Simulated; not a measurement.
# KFeF3: which magnetic order is lowest

A self-consistent run ends on one state, which hangs on the start. Several orders of KFeF3 are therefore started and their energies compared.

Calculated with an electronic-structure code; PBE with U = 4.5 eV on Fe d; plane-wave spin-polarised DFT, collinear, PAW, self-consistent single point; PAW set soft_1.

### Step 1. Set-up

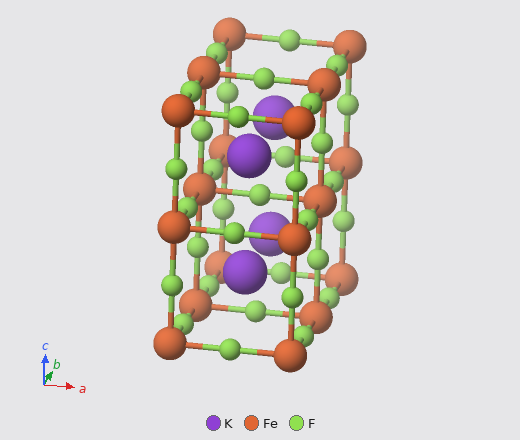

Start, viewed slightly off an axis; potassium purple, iron orange, fluorine green. 1×2×2 cells are drawn. Some periodic images of atoms are drawn too.

### Step 2. Start 1: ferro +

A self-consistent run from these starting moments shows which magnetic state they lead to.

All moments start parallel, the simplest order.

Contents of input.yaml:

```yaml
crystal:
  lattice:
    - [4.1198, 0.0, 0.0]
    - [0.0, 4.1198, 0.0]
    - [0.0, 0.0, 4.1198]
  atoms:
    - { symbol: K, position: [0.5, 0.5, 0.5] }
    - { symbol: Fe, position: [0.0, 0.0, 0.0], spin: 4.0 }
    - { symbol: F, position: [0.5, 0.0, 0.0] }
    - { symbol: F, position: [0.0, 0.5, 0.0] }
    - { symbol: F, position: [0.0, 0.0, 0.5] }
magnetization:
  spin_polarized: true
kpoints:
  mp_grid: { grid: [6, 6, 6] }
hamiltonian:
  xc: pbe
  hubbard:
    sites: [{ species: Fe, l: d, u_eff: 4.5 }]
    projectors: ortho-atomic
  pseudopotentials: { kind: paw, paw: { folder: soft_1 } }
scf:
  occupations: { method: fermi_dirac, width: 0.05 }
checkpoint:
  write: ground.run
  compress: false
  write_wavefunctions: false
  write_every: 100000
```

On the command line:

```sh
$ dft run input.yaml --threads 4 --pin off --max-ram 8192MiB --backend cpu --events-out ev --progress --plain --runs-dir out
```

Numbers of over 12 decimals in the logs are rounded to 6 here.

Output:

```text
Engine: dft, x86_64-unknown-linux-gnu
Pseudopotentials: kind: paw
Pseudopotential: K, paw, valence charge 9, recommended cutoff 420 eV (normal), soft_1/K.paw
Pseudopotential: Fe, paw, valence charge 16, recommended cutoff 420 eV (normal), soft_1/Fe.paw
Pseudopotential: F, paw, valence charge 7, recommended cutoff 420 eV (normal), soft_1/F.paw
Functional definition: PBE
  parameter kappa = 0.804
  parameter beta = 0.066725
  exchange = pbe_x(kappa = kappa, mu = beta*pi^2/3)
  correlation = pbe_c(beta = beta)
Crystal: 5 atoms, lattice volume = 69.924 Å³
Basis set: ecut = 420 eV, 1357 PW (Γ)
Bands: 30, of which v1, the nominal top of the filled ones, is band 23 counted from 1 (22 counted from 0)
Symmetry: 48 space group operations
Space group: Pm-3m (ITA 221), of the structure as read, at distance tolerance 4.1e-5 Å
Magnetic group: BNS 221.92 (UNI 1594), of the structure as read, at distance tolerance 4.1e-5 Å
k-points: 20 of 216
Non-local potential: K, projectors of the file, l = 0: 3, l = 1: 2, l = 2: 2
Non-local potential: Fe, projectors of the file, l = 0: 3, l = 1: 2, l = 2: 3, l = 3: 1
Non-local potential: F, projectors of the file, l = 0: 2, l = 1: 2, l = 2: 1
PAW form: soft (Blöchl's): semilocal exchange-correlation on the pseudo side does not see the compensation charge
PAW one-centre angular grid: K, 110 points (default); XC on 64 Gauss nodes
PAW one-centre angular grid: Fe, 590 points (default); XC on 64 Gauss nodes
PAW one-centre angular grid: F, 110 points (default); XC on 64 Gauss nodes
Initial density: superposition of atomic densities (chi_scale 0.1, normalization cell, long waves kept (reshape's long-wave potential 0.00 eV rms))
Starting moments: Σ|m| = 4 μB on 1 of 5 sites
Initial wavefunctions: pseudopotential atomic-orbital guess
Functional: x = pbe(κ = 0.804, μ = 0.219515), c = pbe(β = 0.066725)
SCF iter   1: F=—  HF=-8458.679117 eV  |F-HF|=—  |Δ(HF+E_count)|=         —  Δρ=4.05e-1 (↑1.50e-1 ↓4.05e-1)  dr2=1.87e2  dr2_m=1.55e1  M=1.227 μB ∫|m|=1.231 μB  β_m=0.30  ethr=3.10e-3  ⟨swp⟩=6.2  Hψ=5075  notcnv=0
preconditioner: auto → Kerker (q_TF=auto, 2.544 Å⁻¹)  [metal: Δε(μ)=0.015 eV  Ē_g=13.674 eV  σ=0.050 eV  W_gap=0.08  n_scr=18 (ndim 8)  ℏωp=26.6 eV  f_vac=0.013  D(μ)=9.79/eV (n_scr^D=146)]
spin=Collinear: Kerker preconditioning applied to the charge; magnetization (m = ρ↑ − ρ↓) channel mixes plain (no charge-response kernel on spin).
SCF iter   2: F=—  HF=-8445.894136 eV  |F-HF|=—  |Δ(HF+E_count)|=    1.28e1  Δρ=9.32e-2 (↑5.49e-2 ↓9.32e-2)  dr2=6.18e0  dr2_m=1.16e0  M=4.079 μB ∫|m|=4.083 μB  β_m=1.00  ethr=3.10e-3  ⟨swp⟩=3.9  Hψ=3370  notcnv=0  defer=44
SCF iter   3: F=—  HF=-8444.084025 eV  |F-HF|=—  |Δ(HF+E_count)|=    1.81e0  Δρ=3.17e-2 (↑2.99e-2 ↓3.17e-2)  dr2=1.74e0  dr2_m=4.87e-3  M=4.002 μB ∫|m|=4.014 μB  β_m=1.00  ethr=3.10e-3  ⟨swp⟩=2.9  Hψ=2768  notcnv=0  defer=37
SCF iter   4: F=—  HF=-8444.466778 eV  |F-HF|=—  |Δ(HF+E_count)|=   3.83e-1  Δρ=1.97e-2 (↑1.97e-2 ↓1.50e-2)  dr2=6.74e-1  dr2_m=1.65e-2  M=4.000 μB ∫|m|=4.007 μB  β_m=0.30  ethr=3.10e-3  ⟨swp⟩=2.8  Hψ=2709  notcnv=0  defer=49
Mixer restart at iter 4: flushing history
spin-set hold released at iteration 4 (site moments contracting): the magnetisation degrees of freedom join the quasi-Newton model from the next iteration; the mixer history was flushed
SCF iter   5: F=—  HF=-8444.388154 eV  |F-HF|=—  |Δ(HF+E_count)|=   7.86e-2  Δρ=7.63e-3 (↑7.63e-3 ↓6.10e-3)  dr2=1.97e-1  dr2_m=5.46e-3  M=4.000 μB ∫|m|=4.014 μB  β_m=0.44  ethr=1.46e-3  ⟨swp⟩=2.3  Hψ=2328  notcnv=0  defer=57
SCF iter   6: F=—  HF=-8444.517591 eV  |F-HF|=—  |Δ(HF+E_count)|=   1.29e-1  Δρ=4.89e-3 (↑3.97e-3 ↓4.89e-3)  dr2=9.91e-2  dr2_m=1.59e-3  M=4.000 μB ∫|m|=4.017 μB  β_m=0.67  ethr=4.29e-4  ⟨swp⟩=3.0  Hψ=2425  notcnv=0  defer=56
SCF iter   7: F=—  HF=-8444.523698 eV  |F-HF|=—  |Δ(HF+E_count)|=   6.11e-3  Δρ=1.80e-3 (↑1.74e-3 ↓1.80e-3)  dr2=2.12e-2  dr2_m=4.31e-5  M=4.000 μB ∫|m|=4.018 μB  β_m=0.83  ethr=2.15e-4  ⟨swp⟩=3.2  Hψ=2254  notcnv=0  defer=56
SCF iter   8: F=—  HF=-8444.518957 eV  |F-HF|=—  |Δ(HF+E_count)|=   4.74e-3  Δρ=1.11e-3 (↑7.75e-4 ↓1.11e-3)  dr2=3.02e-3  dr2_m=1.04e-4  M=4.000 μB ∫|m|=4.016 μB  β_m=0.90  ethr=4.62e-5  ⟨swp⟩=2.7  Hψ=2112  notcnv=0  defer=56
SCF iter   9: F=—  HF=-8444.518150 eV  |F-HF|=—  |Δ(HF+E_count)|=   8.07e-4  Δρ=6.12e-4 (↑6.12e-4 ↓5.74e-4)  dr2=6.17e-4  dr2_m=9.21e-7  M=4.000 μB ∫|m|=4.016 μB  β_m=0.84  ethr=6.56e-6  ⟨swp⟩=2.3  Hψ=2103  notcnv=0  defer=56
[...]
SCF 1 converged in 13 iterations: F = -8444.518022 eV  dr2 = 1.89e-8
  greatest PAW one-centre occupation: 1.003 electrons in one spin orbital (limit 2), on the Fe atom at site 1 (counted from 0), in its partial waves of l = 1
Symmetry: 12 space group operations
k-points: 32 of 216
Initial density: read from a saved state, or passed on in memory by an earlier SCF of this step, an earlier step, the calling program or the single point that the run made first
Starting moments: Σ|m| = 4 μB on 1 of 5 sites; this step starts from the density that it was given
[...]
preconditioner: auto → Resta (q_TF=auto, 2.544 Å⁻¹)  ε∞=3.9  [insulator: Δε(μ)=2.911 eV  Ē_g=15.568 eV  σ=0.050 eV  W_gap=1.00  n_scr=18 (ndim 8)  ℏωp=26.6 eV  f_vac=0.078  D(μ)=0.00/eV (n_scr^D=0)  ε∞_Penn≈3.9]
spin=Collinear: Resta preconditioning applied to the charge; magnetization (m = ρ↑ − ρ↓) channel mixes plain (no charge-response kernel on spin).
[...]
SCF 2 converged in 7 iterations: F = -8445.786333 eV  dr2 = 2.43e-10
Symmetry: 8 space group operations
k-points: 52 of 216
[...]
spin=Collinear: Resta preconditioning applied to the charge; magnetization (m = ρ↑ − ρ↓) channel mixes plain (no charge-response kernel on spin).
[...]
SCF 3 converged in 7 iterations: F = -8445.807140 eV  dr2 = 6.78e-10
iter 1 solved again at ethr=2.06e-7 eV; its pass at ethr=3.10e-3 eV (dr2=9.47e-5 eV) is discarded
SCF iter   1: F=—  HF=-8445.807140 eV  |F-HF|=—  |Δ(HF+E_count)|=         —  Δρ=1.15e-6 (↑7.29e-7 ↓1.15e-6)  dr2=7.11e-10  dr2_m=2.16e-10  M=4.000 μB ∫|m|=4.007 μB  β_m=0.30  ethr=2.06e-7  ⟨swp⟩=3.0  Hψ=20466  notcnv=0
eigensolver tolerance schedule: the retry pair's looser diagonalisation over-reported the residual by 133302.54 of it (diagonalisation noise at an unbounded share of the residual, at the tolerance the schedule requests for it); recorded, not acted on — ethr = c·dr2/N_el stays at c = 1.0e-1
preconditioner: auto → Resta (q_TF=auto, 2.544 Å⁻¹)  ε∞=3.9  [insulator: Δε(μ)=3.077 eV  Ē_g=15.566 eV  σ=0.050 eV  W_gap=1.00  n_scr=18 (ndim 8)  ℏωp=26.6 eV  f_vac=0.076  D(μ)=0.00/eV (n_scr^D=0)  ε∞_Penn≈3.9]
spin=Collinear: Resta preconditioning applied to the charge; magnetization (m = ρ↑ − ρ↓) channel mixes plain (no charge-response kernel on spin).
SCF iter   2: F=-8445.807140 eV  HF=-8445.807140 eV  |F-HF|=3.46e-11  |Δ(HF+E_count)|=   3.53e-8  Δρ=7.86e-7 (↑3.31e-7 ↓7.86e-7)  dr2=1.46e-10  dr2_m=1.53e-10  M=4.000 μB ∫|m|=4.007 μB  ethr=1.54e-12  ⟨swp⟩=6.0  Hψ=12458  notcnv=0
SCF 4 converged in 2 iterations: F = -8445.807140 eV  dr2 = 1.46e-10
Symmetry: 4 space group operations
k-points: 80 of 216
Initial wavefunctions: those read from a saved state, or passed on in memory by an earlier step or the calling program
iter 1 solved again at ethr=1.00e-12 eV; its pass at ethr=2.17e-6 eV (dr2=1.46e-10 eV) is discarded
SCF iter   1: F=—  HF=-8445.807140 eV  |F-HF|=—  |Δ(HF+E_count)|=         —  Δρ=7.86e-7 (↑3.32e-7 ↓7.86e-7)  dr2=1.46e-10  dr2_m=1.53e-10  M=4.000 μB ∫|m|=4.007 μB  ethr=1.00e-12  ⟨swp⟩=1.0  Hψ=23686  notcnv=0
spin=Collinear: Resta preconditioning applied to the charge; magnetization (m = ρ↑ − ρ↓) channel mixes plain (no charge-response kernel on spin).
SCF iter   2: F=—  HF=-8445.807140 eV  |F-HF|=—  |Δ(HF+E_count)|=   4.14e-9  Δρ=1.17e-5 (↑7.95e-6 ↓1.17e-5)  dr2=9.43e-8  dr2_m=2.06e-8  M=4.000 μB ∫|m|=4.007 μB  ethr=2.17e-10  ⟨swp⟩=2.0  Hψ=18424  notcnv=0
SCF iter   3: F=-8445.807140 eV  HF=-8445.807140 eV  |F-HF|=7.21e-9  |Δ(HF+E_count)|=   4.88e-9  Δρ=2.69e-6 (↑2.69e-6 ↓2.02e-6)  dr2=7.34e-9  dr2_m=4.52e-10  M=4.000 μB ∫|m|=4.007 μB  ethr=2.17e-10  ⟨swp⟩=1.1  Hψ=11648  notcnv=0
an SCF along what the orbitals of the run's state read of its open shells (or to have them read: on a GPU, or by another smearing), with 44 of the crystal's symmetry operations given up (80 k-points in place of 20), reached no lower state that the run goes on to. This is no proof of a minimum
k-points: 68 of 216
iter 1 solved again at ethr=1.00e-12 eV; its pass at ethr=2.17e-6 eV (dr2=1.46e-10 eV) is discarded
SCF iter   1: F=—  HF=-8445.807140 eV  |F-HF|=—  |Δ(HF+E_count)|=         —  Δρ=7.86e-7 (↑3.32e-7 ↓7.86e-7)  dr2=1.46e-10  dr2_m=1.53e-10  M=4.000 μB ∫|m|=4.007 μB  ethr=1.00e-12  ⟨swp⟩=1.0  Hψ=20130  notcnv=0
spin=Collinear: Resta preconditioning applied to the charge; magnetization (m = ρ↑ − ρ↓) channel mixes plain (no charge-response kernel on spin).
SCF iter   2: F=-8445.807139 eV  HF=-8445.807139 eV  |F-HF|=1.05e-8  |Δ(HF+E_count)|=   1.59e-7  Δρ=5.23e-6 (↑3.06e-6 ↓5.23e-6)  dr2=2.01e-8  dr2_m=3.43e-9  M=4.000 μB ∫|m|=4.007 μB  ethr=2.17e-10  ⟨swp⟩=2.0  Hψ=16765  notcnv=0
an SCF along what the orbitals of the run's state read of its open shells (or to have them read: on a GPU, or by another smearing), with 44 of the crystal's symmetry operations given up (68 k-points in place of 20), reached no lower state that the run goes on to. This is no proof of a minimum
SCF converged after 2 iterations
Magnetization: 4.0000 μB (25.0000 up, 21.0000 down)
Absolute magnetization: 4.0075 μB (∫|ρ↑−ρ↓|, with the PAW one-centre terms)
Spin contamination: 0.0038 ħ² per cell (⟨S²⟩ above its minimum at these occupations)
Per-site moments (μB) at R_I (Å): [(-0.000147441, 1.201670), (3.464264, 0.84970875), (0.055490, 0.84970875), (0.046610, 0.84970875), (0.055490, 0.84970875)]
Free energy (F): -8445.807140 eV
Harris-Foulkes:  -8445.807140 eV  (|F-HF|=3.46e-11)
Internal energy: -8445.807140 eV  (E = F + TS)
E sigma→0 (E₀):  -8445.807140 eV
Fermi energy:    7.771893 eV
--- Per-component energies (eV) ---
  E_band       = -568.164285
  E_kinetic    = 1169.601798
  E_local      = -5545.171311  (includes V_loc(G=0)·N_el)
  E_nonlocal   = 576.076733
  E_hartree    = 2211.197724
  E_xc         = -474.209481
  E_vxc        = -599.764494  (∫ρ·V_xc dr)
  E_hubbard    = 0.505343  (on-site DFT+U / exact-exchange correction)
  E_vhub       = -12.961243  (the Hubbard potential's part of the band-sum identity)
  E_paw        = -2783.494708  (= ΣΔE_a)
  E_vpaw       = -578.342406  (= ΣTr[D̂ρ^β])
  E_aug_tail   = 0.000988  (compensation charges beyond the density's cutoff)
  E_ewald      = -3600.314225
  E_smearing   = -0.000000  (= −TS)
  E_closure    = -0.000000  (closes the sum)
  Σ components = -8445.807140   (vs F -8445.807140, Δ=0.00e0)
--- Band table (eV; the first three rows and the last of 104) ---
  k-point 0 ↑: bands = [... 19 lower, 2.4915, 2.6208, 2.7059, 2.7140, 2.7614, 3.0667, 9.2754, 13.1323, ... 3 higher]
  k-point 1 ↑: bands = [... 19 lower, 2.5145, 2.6276, 2.6780, 2.7851, 3.2597, 3.3471, 9.7533, 13.3392, ... 3 higher]
  k-point 2 ↑: bands = [... 19 lower, 2.4202, 2.5703, 2.6656, 3.0871, 3.7097, 3.8885, 10.9663, 13.4152, ... 3 higher]
  k-point 51 ↓: bands = [... 19 lower, 3.1727, 6.1980, 10.4065, 10.5200, 11.6665, 12.4865, 13.2573, 13.3069, ... 3 higher]
Occupation matrices written to <dir>
```

Wall time 16 s (4 threads of AMD EPYC 9R45 (Zen 5), shared host); peak memory 1.1 GiB.

The column dr2 measures how far the density is from self-consistency, as an energy; F and HF (Harris–Foulkes) agree once it is small.

Site moment by atom:

```
atom  site moment (μB)
  K1              0.00
 Fe2              3.46
  F3              0.06
  F4              0.05
  F5              0.06
```

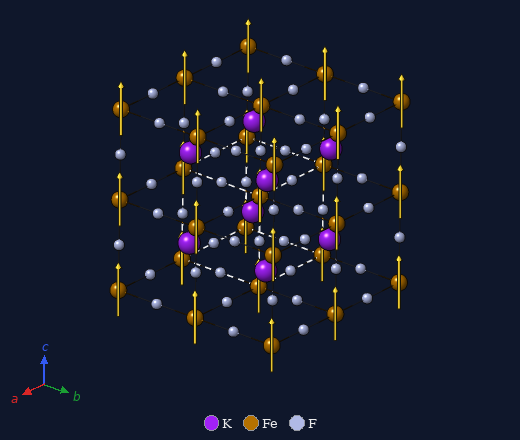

Site moment as arrows, the longest 3.46 μB. Up and down stand for the sign. Arrows give size and sign along the axis of quantisation, drawn up and down the page. 2×2×2 cells are drawn. Some periodic images of atoms are drawn too.

The run ends ferromagnetic, with moments up to 3.46 μB.

### Step 3. Start 2: antiferro q=(1/2,1/2,1/2) +−

Wavevectors q are in fractions of the reciprocal vectors of the first cell as typed.

Now an order with opposed moments, at the same cutoff and smearing.

To compare like with like, the orbital state of the lowest run so far is carried over.

The cell is doubled to 10 atoms to hold this order.

Contents of input.yaml:

```yaml
crystal:
  lattice:
    - [8.2396, 0.0, 0.0]
    - [4.1198, 4.1198, 0.0]
    - [4.1198, 0.0, 4.1198]
  atoms:
    - { symbol: K, position: [0.75, 0.5, 0.5] }
    - { symbol: K, position: [0.25, 0.5, 0.5] }
    - { symbol: Fe, position: [0.0, 0.0, 0.0], spin: 4.0 }
    - { symbol: Fe, position: [0.5, 0.0, 0.0], spin: -4.0 }
    - { symbol: F, position: [0.25, 0.0, 0.0] }
    - { symbol: F, position: [0.75, 0.0, 0.0] }
    - { symbol: F, position: [0.75, 0.5, 0.0] }
    - { symbol: F, position: [0.25, 0.5, 0.0] }
    - { symbol: F, position: [0.75, 0.0, 0.5] }
    - { symbol: F, position: [0.25, 0.0, 0.5] }
magnetization:
  spin_polarized: true
kpoints:
  mp_grid: { grid: [3, 6, 6] }
hamiltonian:
  xc: pbe
  hubbard:
    occupation_matrices:
      a1_more:
        matrix:
          - [0.996, 0.0, 0.0, 0.0, 0.0]
          - [0.0, 0.998, 0.0, 0.0, 0.0]
          - [0.0, 0.0, 0.998, 0.0, 0.0]
          - [0.0, 0.0, 0.0, 0.996, 0.0]
          - [0.0, 0.0, 0.0, 0.0, 0.998]
      a1_less:
        matrix:
          - [0.0837, 0.0022, 0.0, -0.0025, 0.0]
          - [0.0022, 0.0296, 0.0, 0.0039, 0.0]
          - [0.0, 0.0, 0.5132, 0.0, -0.4824]
          - [-0.0025, 0.0039, 0.0, 0.0808, 0.0]
          - [0.0, 0.0, -0.4824, 0.0, 0.5132]
    sites:
      - { site: 2, l: d, u_eff: 4.5, starting_ns: [{ spin: up, occupation_matrix: a1_more }, { spin: down, occupation_matrix: a1_less }] }
      - { site: 3, l: d, u_eff: 4.5, starting_ns: [{ spin: up, occupation_matrix: a1_less }, { spin: down, occupation_matrix: a1_more }] }
    projectors: ortho-atomic
  pseudopotentials: { kind: paw, paw: { folder: soft_1 } }
scf:
  occupations: { method: fermi_dirac, width: 0.05 }
  lower_state_search: "off"
checkpoint:
  write: ground.run
  compress: false
  write_wavefunctions: false
  write_every: 100000
```

Output:

```text
Warning: crystal.symmetry: narrowed to the stabiliser of the occupation matrices — unitary ops 48 → 4, anti-unitary 48 → 4; lowered by the specified shells (site 2, l: d), (site 3, l: d); largest admitted image defect 4.4e-16, smallest excluded 7.7e-5 — at a rounding scale rather than a splitting's, so precision (not physics) most likely lowered the group: (i) a fixed point transcribed at too few decimals — re-emit the block at full precision (to 7 decimals or more, rounded to nearest) from a symmetrised source (a converged report's `n_mat` / `n_mat_spinor`) (of a frozen-density pass: in the run whose state it reads); [rest of the remark cut]
[...]
Crystal: 10 atoms, lattice volume = 139.849 Å³
Basis set: ecut = 420 eV, 2733 PW (Γ)
Bands: 60, of which v1, the nominal top of the filled ones, is band 46 counted from 1 (45 counted from 0)
Symmetry: 4 space group operations
k-points: 40 of 108
[...]
Starting moments: Σ|m| = 8 μB on 2 of 10 sites
[...]
SCF iter   1: F=—  HF=-16916.536549 eV  |F-HF|=—  |Δ(HF+E_count)|=         —  Δρ=2.83e-1 (↑2.83e-1 ↓2.83e-1)  dr2=3.27e2  dr2_m=2.48e1  M=0.000 μB ∫|m|=2.017 μB  β_m=0.30  ethr=3.10e-3  ⟨swp⟩=7.2  Hψ=9747  notcnv=0  defer=27
[...]
SCF iter  12: F=-16891.700766 eV  HF=-16891.700766 eV  |F-HF|=2.06e-9  |Δ(HF+E_count)|=   9.87e-8  Δρ=2.08e-6 (↑2.08e-6 ↓2.08e-6)  dr2=1.72e-8  dr2_m=4.10e-11  M=0.000 μB ∫|m|=7.697 μB  ethr=1.09e-10  ⟨swp⟩=12.0  Hψ=9925  notcnv=0
SCF 1 converged in 12 iterations: F = -16891.700766 eV  dr2 = 1.72e-8
[...]
SCF converged after 12 iterations
Magnetization: 0.0000 μB (46.0000 up, 46.0000 down)
Absolute magnetization: 7.7011 μB (∫|ρ↑−ρ↓|, with the PAW one-centre terms)
[...]
Per-site moments (μB) at R_I (Å): [(-1.8979075726583362e-17, 1.201670), (1.8979075726583285e-17, 1.201670), (3.438685, 0.84970875), (-3.438685, 0.84970875), (-3.7811562960281363e-16, 0.84970875), (7.007646544745746e-16, 0.84970875), (-6.3914611329051044e-18, 0.84970875), (6.391461132905241e-18, 0.84970875), (2.129990111820784e-17, 0.84970875), (-2.1256545227905544e-17, 0.84970875)]
Free energy (F): -16891.700766 eV
[...]
Internal energy: -16891.700766 eV  (E = F + TS)
E sigma→0 (E₀):  -16891.700766 eV
Fermi energy:    7.774513 eV
[...]
--- Specified on-site occupations, and those of the state reported ---
  electrons in the specified blocks: 12.4130 specified, 12.4472 found
  site 3 (l=d) ↑: largest change of an orbital's occupation 0.0088; electrons 1.2205 specified, 1.2378 found; spectral distance 0.0117
  site 2 (l=d) ↓: largest change of an orbital's occupation 0.0088; electrons 1.2205 specified, 1.2378 found; spectral distance 0.0117
[...]
Occupation matrices written to <dir>
```

It took 2.1 s on 4 threads; peak memory 0.93 GiB.

Site moment by atom:

```
atom  site moment (μB)
  K1              0.00
  K2              0.00
 Fe3              3.44
 Fe4             -3.44
  F5              0.00
  F6              0.00
  F7              0.00
  F8              0.00
  F9              0.00
 F10              0.00
```

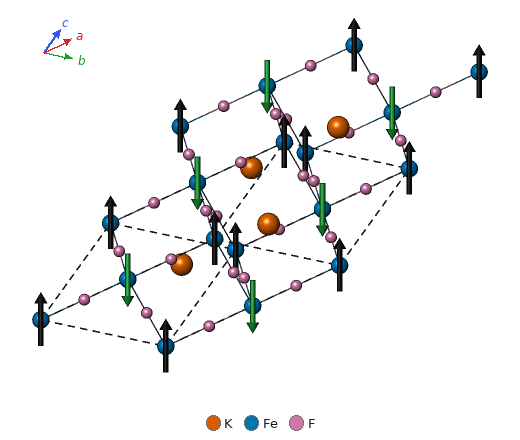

Site moment as arrows, the longest 3.44 μB. Up and down stand for the sign. Arrows give size and sign along the axis of quantisation, drawn up and down the page. The two directions have two colours. 1×1×2 cells are drawn. Some periodic images of atoms are drawn too.

The run ends antiferromagnetic, with moments up to 3.44 μB, 8.65 meV an atom below the first run in free energy.

(Continued in part 2 of 2.)

[Logs and program files are shortened in this print: banners, set-up blocks, solver, clock and traceback lines can be left out without a mark of their own.]

[Logs are printed without paths, hosts, clocks, repeated set-up lines and the standing remarks that a program may print on its own settings, such as how far it seeks lower states.]

[Hosts, paths, dates, database ids (printed as entryN), source tags and the programs' standing remarks are cut or masked in the printed files.]

[Where a cell is said to come from a database of computed structures, the database is the Materials Project.]
